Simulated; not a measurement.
# TiO2 (Anatase, I4_1/amd): optical mode 8 A1g against strain, fitted and tested on a withheld row

System: TiO2 (Anatase, I4_1/amd), 4 O and 2 Ti in the cell. From the study “TiO2 (Anatase, I4_1/amd): modes against biaxial strain in the (001) plane, that of a and b”.

Method: DFT PBEsol, scalar-relativistic, plane waves, PAW; PAW set soft_1. Settings shared by all rows: cutoff 420 eV. These are harmonic frequencies at zero temperature: anharmonic shifts, linewidths and thermal expansion are left out. The PAW files were made for PBE; the program adapts parts of them to the functional of the run, but their partial waves stay those of PBE, an approximation that was not tested in this session. Only the zone centre was solved, so an instability at another wavevector cannot show here.

Without the LO-TO term; optical modes are counted from below at rest and tracked from member to member by their patterns, and modes that stay within 0.3 cm⁻¹ of each other stand once; labels, where given, are those at rest; imaginary frequencies occur in the series; the edges not held and the atoms are relaxed in each cell.

Computed values, one withheld:

| strain (%) | optical mode 8 A1g (cm⁻¹) |
| --- | --- |
| -4 | 517.70 |
| -3 | 514.79 |
| -2 | 512.80 |
| -1 | 511.92 |
| 0 | 512.43 |
| 1 | 514.36 |
| 2 | ? |
| 3 | 522.19 |
| 4 | 527.66 |

Q: What optical mode 8 A1g should the row at strain = 2 % hold? Fit a suitable law to the other rows.

**Law.** A mode that keeps its pattern shifts smoothly with strain, linearly at first; a cubic holds the slope and its change. In symbols, ω = c0 + c1 x + c2 x² + c3 x³, x in %, with optical mode 8 A1g in cm⁻¹.

**Fit.** Least squares on 8 rows gives c0 = 512.555, c1 = 1.1892, c2 = 0.63963 and c3 = 0.0036281.

| strain (%) | computed | fit | computed − fit |
| --- | --- | --- | --- |
| -4 | 517.70 | 517.800 | -0.100 |
| -3 | 514.79 | 514.646 | 0.144 |
| -2 | 512.80 | 512.706 | 0.094 |
| -1 | 511.92 | 512.002 | -0.082 |
| 0 | 512.43 | 512.555 | -0.125 |
| 1 | 514.36 | 514.387 | -0.027 |
| 3 | 522.19 | 521.977 | 0.213 |
| 4 | 527.66 | 527.778 | -0.118 |

At zero strain the mode shifts by 1.19 cm⁻¹, or 0.232 %, for each percent of strain.

**Prediction.** At strain = 2 % the law predicts 517.521 cm⁻¹. The computed value is 517.69 cm⁻¹, 0.169 above the prediction (under 0.1 % of it). The row lies between fitted rows, so this is an interpolation. The miss is 1.4 times the rms residual of the fit, 0.123.

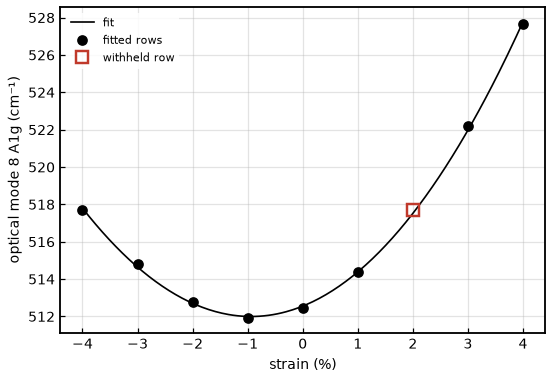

The rows, the fitted law and the withheld row.

Measured cost of this study's runs, whether or not they are used above (PBEsol, TiO2, 6 atoms, cutoff 420 eV), all on 4 threads of Arm Neoverse V1, shared host:

| run | k-mesh | runs | wall time |
| --- | --- | --- | --- |
| cell relaxation | 10×10×10 | 1 | 18 s |
| cell relaxation | 12×12×12 | 9 | 28 to 47 s each |
| DFPT phonons | 12×12×12 | 9 | 9.4 to 11 min each |

[Hosts, paths, dates, database ids (printed as entryN), source tags and the programs' standing remarks are cut or masked in the printed files.]
